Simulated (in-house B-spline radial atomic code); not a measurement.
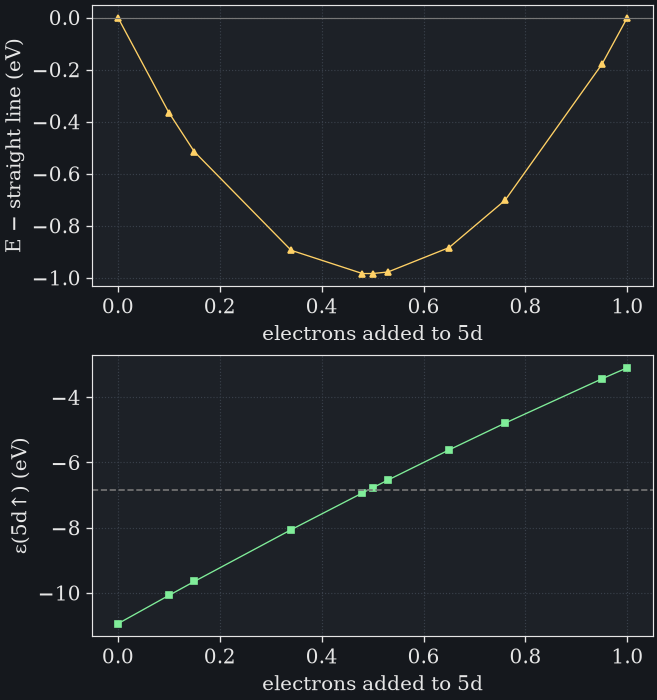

Computed with an in-house B-spline radial code: scalar-relativistic (spin-free one-electron X2C) TPSS, spin-polarised, spherical fractional occupations, Fermi nucleus, basis-set limit. The occupation of the 5d shell is varied from Hf⁺ ([Xe] 4f14 5d1 6s2 (high spin)) to Hf ([Xe] 4f14 5d2 6s2 (high spin)), with spherical fractional occupations. The plot shows the total energy less the straight line between the end points, and the eigenvalue of 5d↑ (the dashed line is minus the energy to take the whole electron out).

**What does the shape say about the method?**

The curve is convex (below the straight line), with the largest deviation among the points computed, −0.98 eV, at 0.48. The end points differ by 6.86 eV, the energy to take the electron out. The eigenvalue, which is the slope of the energy (Janak's theorem), moves from −10.9 eV at 0 to −3.09 eV at 1; for a straight line it would stay constant, and a parabola would sag by an eighth of this change, scaled to a whole electron, 0.98 eV. Convexity is the mark of the delocalisation error, which puts fractional charges too low; for p, d and f shells the spherical spreading of the fraction adds to it.

Cost: 11 timed runs behind this needed 0.33 to 0.44 s of wall time each (median 0.37 s), on one thread (processor not recorded).
